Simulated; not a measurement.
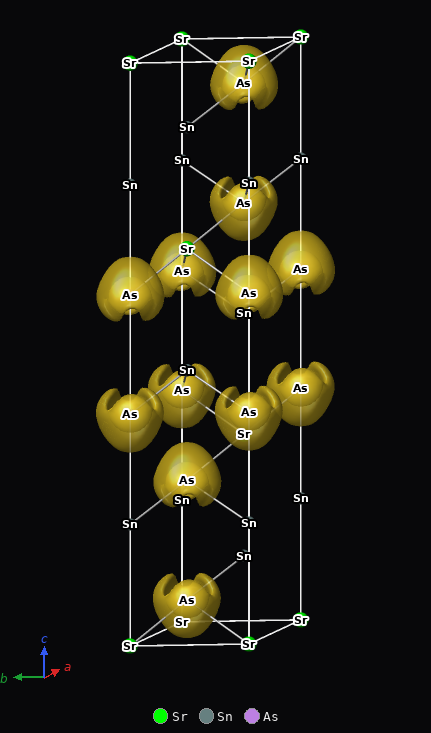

*SrSn2As2. Isosurface of the electron localisation function at 0.65 (yellow), seen at an oblique angle. Only the valence region is drawn (cores and ρ < 0.01 e/Å³ removed). Sticks mark near contacts.*

Space group R-3m; changed on purpose from its base cell (shift of As4 along [0 0 1], its symmetry partners moved alike: -0.250 A in the relaxed cell; c/a of the conventional cell at fixed volume 5.0206); not relaxed (largest force 1.0 eV/Å).

Level of theory: DFT PBEsol, scalar-relativistic, plane waves, PAW.

In a PAW calculation such maps are meaningful between the atoms, not at the nuclei.

What do the ELF domains correspond to?

Answer. At this value the surface marks out six regions wrapped around As (the valence shell of each), counted in one cell of 15 atoms. Regions shared between cells count once.

Values along the shortest contacts:
Sn–As (2.96 Å): the ELF peaks at about 0.70 in the valence shell of As, 1.1 Å from its nucleus, and is about 0.55 at the midpoint. Sr–As (3.00 Å): the ELF is about 0.20 at the midpoint; no shared electron pair shows on this line.

Metal or insulator at this level of theory?

Answer. It is gapless in this calculation (a metal or semimetal).

The PBEsol single point behind this (5 atoms in its input) took 59 s on 2 threads of Intel Xeon at 2.5 GHz (Skylake/Cascade Lake), with a peak memory of 0.65 GiB. The command was `dft run input.yaml --threads 2 --pin off --max-ram 4096MiB --backend cpu --events-out ev --progress --plain --runs-dir out`. The host was shared with other jobs. The program was a development build.
